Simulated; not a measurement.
MgSe: single-point calculation

System: MgSe (4 atoms in the cell).
Method: DFT, LDA, all-electron LAPW, scalar-relativistic; levels at fixed fractional wave vectors of a strained or displaced cell, no spin polarisation.

The structure derives from a Materials Project entry. It belongs to a series of runs on one base structure; here: under 4 GPa. Figures and captions count atoms from 1; the log counts them from 0 in places.

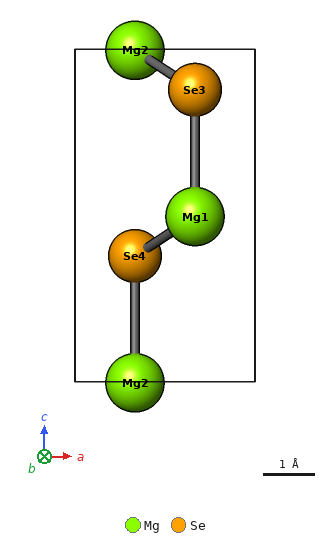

The input geometry (ball-and-stick view of the cell of the calculation, along the b axis; atoms are numbered from 1 in the order of the input). Near neighbours in the crystal (not all of them lie inside the picture): Mg has 4 Se at 2.48 to 2.49 Å; Se has 4 Mg at 2.48 to 2.49 Å.

The input
```yaml
crystal:
  lattice:
    - [4.08672616638, 0.0, 0.0]
    - [-2.04336308319, 3.5392086784, 0.0]
    - [0.0, 0.0, 6.53333048791]
  atoms:
    - { symbol: Mg, position: [0.666666666667, 0.333333333333, 0.496788245349] }
    - { symbol: Mg, position: [0.333333333333, 0.666666666667, 0.996788245349] }
    - { symbol: Se, position: [0.666666666667, 0.333333333333, 0.878211754651] }
    - { symbol: Se, position: [0.333333333333, 0.666666666667, 0.378211754651] }
kpoints:
  mp_grid: { grid: [6, 6, 4] }
scf:
  occupations: { method: fixed }
  convergence: { dr2_threshold: 1.0e-10 }
hamiltonian:
  xc: lda
  pseudopotentials: { kind: all_electron, lapw: { basis_error: 0.0005 } }
output:
  forces: true
  stress: true
  eigenstates:
    kpoints:
      - [0.0, 0.0, 0.0]
      - [0.0, 0.0, -0.5]
      - [-0.5, 0.0, 0.0]
      - [-0.5, 0.5, 0.0]
      - [0.0, -0.5, 0.0]
      - [-0.5, 0.0, -0.5]
      - [-0.5, 0.5, -0.5]
      - [0.0, -0.5, -0.5]
  eigenvalues: true
```

Machine: 1 thread of Intel Xeon (Granite Rapids), 64 GiB of memory available, shared host.

Launched with:
```bash
dft run input.yaml --threads 1 --pin off --max-ram 3072MiB --backend cpu --events-out ev --progress --plain --runs-dir out
```

Log
```
LAPW: plane waves up to 8.438 Å⁻¹, error target 5.0e-4 eV per atom; small_component_spin mean_spin; Mg in spheres of 1.176 Å, 10 of its electrons in bands, Dirac shells []; Se in spheres of 1.308 Å, 24 of its electrons in bands, Dirac shells [] (how accurate: hamiltonian.pseudopotentials.lapw.basis_error, Limitations)
Engine: dft, x86_64-unknown-linux-gnu
Pseudopotentials: kind: all_electron
Pseudopotential: Mg, LAPW, valence charge 10, lapw/all_electron/scalar/gaussian/Mg, Koelling and Harmon's equation, gaussian nucleus
Pseudopotential: Se, LAPW, valence charge 24, lapw/all_electron/scalar/gaussian/Se, Koelling and Harmon's equation, gaussian nucleus
Functional definition: SPW92
  exchange = slater_x
  correlation = pw_c
davidson cushion auto → on  (no smearing: the cushion is to keep the highest requested band from converging to the state above it; pin scf.eigensolver.cushion to override)
Crystal: 4 atoms, lattice volume = 94.497 Å³
Basis set: ecut = 271.2714712710453 eV, 977 PW (Γ), exchange–correlation at level 2
Bands: 41, of which v1, the nominal top of the filled ones, is band 34 counted from 1 (33 counted from 0)
Symmetry: 12 space group operations
Space group: P63mc (ITA 186), of the structure as read, at distance tolerance 4.6e-5 Å
k-points: 21 of 144 (time reversal used)
Non-local potential: Mg, projectors of the file, none
Non-local potential: Se, projectors of the file, none
Initial density: superposition of atomic densities (chi_scale 0.1, normalization cell, long waves kept (reshape's long-wave potential 0.00 eV rms))
Initial wavefunctions: plane waves of lowest kinetic energy (no species holds an atomic orbital)
Functional: x = slater, c = lda
iter 1 solved again at ethr=2.98e-3 eV; its pass at ethr=1.00e-1 eV (dr2=2.02e0 eV) is discarded
SCF iter   1: F=—  HF=-142944.058182 eV  |F-HF|=—  |Δ(HF+E_count)|=         —  Δρ=3.37e-2  dr2=2.02e0  ethr=2.98e-3  ⟨swp⟩=2.0  Hψ=5570  notcnv=0
preconditioner: auto → Resta (q_TF=auto, 2.583 Å⁻¹)  ε∞=2.8  [insulator: Δε(μ)=3.456 eV  Ē_g=11.266 eV  n_scr=22 (ndim 8)  ℏωp=15.3 eV  f_vac=0.065  ε∞_Penn≈2.8]
SCF iter   2: F=—  HF=-142943.413692 eV  |F-HF|=—  |Δ(HF+E_count)|=   6.44e-1  Δρ=1.64e-2  dr2=4.63e-1  ethr=2.98e-3  ⟨swp⟩=2.0  Hψ=2625  notcnv=0
SCF iter   3: F=—  HF=-142943.310616 eV  |F-HF|=—  |Δ(HF+E_count)|=   1.03e-1  Δρ=5.56e-3  dr2=5.55e-2  ethr=6.81e-4  ⟨swp⟩=2.0  Hψ=2626  notcnv=0
iter 4 solved again at ethr=1.20e-6 eV; its pass at ethr=8.16e-5 eV (dr2=8.18e-4 eV) is discarded
SCF iter   4: F=—  HF=-142943.306528 eV  |F-HF|=—  |Δ(HF+E_count)|=         —  Δρ=1.01e-3  dr2=8.18e-4  ethr=1.20e-6  ⟨swp⟩=2.5  Hψ=4551  notcnv=0
the basis was enlarged: its passes take 62.5 KiB over the memory plan, 1 of 1 planned eigensolver slots
SCF iter   5: F=—  HF=-142943.302328 eV  |F-HF|=—  |Δ(HF+E_count)|=   4.20e-3  Δρ=3.72e-4  dr2=1.34e-4  ethr=1.20e-6  ⟨swp⟩=3.0  Hψ=2771  notcnv=0
SCF iter   6: F=—  HF=-142943.302408 eV  |F-HF|=—  |Δ(HF+E_count)|=   8.00e-5  Δρ=1.09e-4  dr2=1.56e-5  ethr=1.97e-7  ⟨swp⟩=3.0  Hψ=2805  notcnv=0
SCF iter   7: F=—  HF=-142943.302418 eV  |F-HF|=—  |Δ(HF+E_count)|=   1.00e-5  Δρ=3.62e-5  dr2=2.28e-6  ethr=2.29e-8  ⟨swp⟩=3.0  Hψ=2807  notcnv=0
SCF iter   8: F=—  HF=-142943.302419 eV  |F-HF|=—  |Δ(HF+E_count)|=   1.31e-6  Δρ=5.01e-6  dr2=2.75e-8  ethr=3.35e-9  ⟨swp⟩=3.0  Hψ=2857  notcnv=0
SCF iter   9: F=—  HF=-142943.302419 eV  |F-HF|=—  |Δ(HF+E_count)|=   1.01e-8  Δρ=1.13e-6  dr2=1.75e-9  ethr=4.04e-11  ⟨swp⟩=3.0  Hψ=2835  notcnv=0
SCF iter  10: F=-142943.302419 eV  HF=-142943.302419 eV  |F-HF|=8.73e-11  |Δ(HF+E_count)|=  3.20e-10  Δρ=1.26e-7  dr2=2.07e-11  ethr=5.85e-12 (applied; sched 2.57e-12)  ⟨swp⟩=3.0  Hψ=2738  notcnv=0
SCF 1 converged in 10 iterations: F = -142943.302419 eV  dr2 = 2.07e-11
```

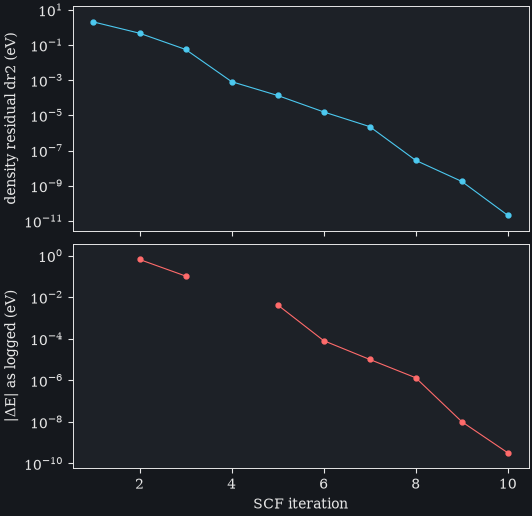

Convergence of the self-consistent field: density residual dr2 and size of the energy change against the SCF iteration. The residual falls at every step.

```
NSCF: frozen V_eff on 8 k-points
SCF converged after 10 iterations
Free energy (F): -142943.302419 eV
Harris-Foulkes:  -142943.302419 eV  (|F-HF|=8.73e-11)
Internal energy: -142943.302419 eV  (E = F + TS)
E sigma→0 (E₀):  -142943.302419 eV
Fermi energy:    5.275554 eV
--- Per-component energies (eV) ---
  E_band       = -3971.447995
  E_kinetic    = 146034.460049
  E_xc         = -5470.956272
  E_electrostatic = -283506.806197  (all electrons and nuclei)
  E_smearing   = -0.000000  (= −TS)
  E_closure    = 0.000000  (closes the sum)
  E_atoms      = -142926.560088  (free atoms, spherical and without spin; not in F)
  Σ components = -142943.302419   (vs F -142943.302419, Δ=0.00e0)
  Basis errors (estimates in eV, not in F): energy 2.2e-4 per atom: plane waves 2.0e-4 (1.2e-4 summed), levels above the bands 0.0e0, relativity 2.9e-9, radial functions 1.8e-5, core shells 2.0e-11; eigenvalues (radial functions only) 6.3e-7; not estimated: angular momenta, meshes, grids; target (lapw.basis_error) 5.0e-4; muffin-tin radii Mg 1.176 Å, Se 1.308 Å
--- Forces (eV/Å), atoms counted from 1 ---
  atom   1  Mg    -0.00000000    -0.00000000    -0.00006674
  atom   2  Mg    -0.00000000     0.00000000    -0.00006674
  atom   3  Se     0.00000000    -0.00000000     0.00006651
  atom   4  Se     0.00000000     0.00000000     0.00006651
  max |Σ_I F_I| component: 4.65e-7 eV/Å
--- Stress (GPa, compression-positive) ---
        4.034117       0.000000       0.000000
       -0.000000       4.034117       0.000000
        0.000000       0.000000       4.030010
  P = ⅓ Tr σ = 4.0327 GPa (40.327 kbar)
--- Band table (eV; the first three rows and the last of 21) ---
  k-point 0: bands = ["-199.7387", "-199.7387", "-139.7776", "-139.7776", "-139.7776", "-139.7776", "-139.7754", "-139.7754", "-68.2805", "-68.2804", "-40.5506", "-40.5506", "-40.5505", "-40.5505", "-40.5487", "-40.5480", "-40.5431", "-40.5431", "-40.5429", "-40.5429", "-35.7061", "-35.7027", "-35.7015", "-35.7015", "-35.7010", "-35.7010", "-6.9040", "-6.1448", "1.5310", "4.6128", "4.6128", "5.1277", "5.1277", "5.2756", "8.1000", "9.2053", "12.0619", "12.0619", "12.8363", "13.2060", "13.2060"]
  k-point 1: bands = ["-199.7387", "-199.7387", "-139.7776", "-139.7776", "-139.7776", "-139.7776", "-139.7754", "-139.7754", "-68.2805", "-68.2804", "-40.5506", "-40.5506", "-40.5505", "-40.5505", "-40.5486", "-40.5481", "-40.5431", "-40.5431", "-40.5429", "-40.5429", "-35.7056", "-35.7032", "-35.7015", "-35.7015", "-35.7010", "-35.7010", "-6.8073", "-6.2737", "1.9261", "4.3708", "4.6829", "4.6829", "5.0466", "5.0466", "8.9256", "9.3738", "12.0339", "12.0339", "12.4301", "12.7933", "12.7933"]
  k-point 2: bands = ["-199.7387", "-199.7387", "-139.7776", "-139.7776", "-139.7776", "-139.7776", "-139.7754", "-139.7754", "-68.2804", "-68.2804", "-40.5505", "-40.5505", "-40.5505", "-40.5505", "-40.5483", "-40.5483", "-40.5430", "-40.5430", "-40.5430", "-40.5430", "-35.7044", "-35.7044", "-35.7012", "-35.7012", "-35.7012", "-35.7012", "-6.5562", "-6.5562", "2.9794", "2.9794", "4.8592", "4.8592", "4.8592", "4.8592", "9.6034", "9.6034", "12.2447", "12.2447", "12.2447", "12.2447", "12.4922"]
  k-point 20: bands = ["-199.7387", "-199.7387", "-139.7776", "-139.7776", "-139.7776", "-139.7776", "-139.7754", "-139.7754", "-68.2804", "-68.2804", "-40.5502", "-40.5502", "-40.5500", "-40.5500", "-40.5482", "-40.5482", "-40.5431", "-40.5431", "-40.5430", "-40.5430", "-35.7049", "-35.7049", "-35.7027", "-35.7027", "-35.7025", "-35.7025", "-6.0113", "-6.0113", "1.9919", "1.9919", "2.9038", "2.9038", "4.6310", "4.6310", "10.3182", "10.3182", "11.1912", "11.1912", "13.4980", "13.4980", "14.0655"]
```

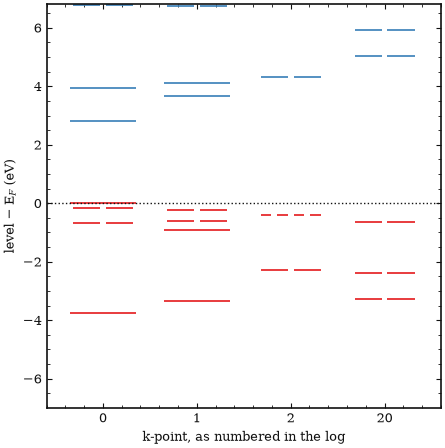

Kohn–Sham levels near the Fermi level (dotted) at the few k-points that the log prints; levels within 0.02 eV of each other stand side by side. Among these points the highest filled and lowest empty levels are 2.82 eV apart, which is the gap on the mesh.

Summary

| quantity | value |
| --- | --- |
| outcome | converged |
| space group (tolerance 0.01 Å) | P6₃mc (186) |
| electrons in bands (core shells apart) | 68 |
| free energy | −142943.3024 eV |
| Fermi energy | 5.276 eV |
| gap on the k-point mesh | 2.82 eV |
| pressure | 4.03 GPa |
| largest force (length of the vector) | under 0.001 eV/Å |
| wall time | 20 s |
| peak memory | 0.4 GiB |
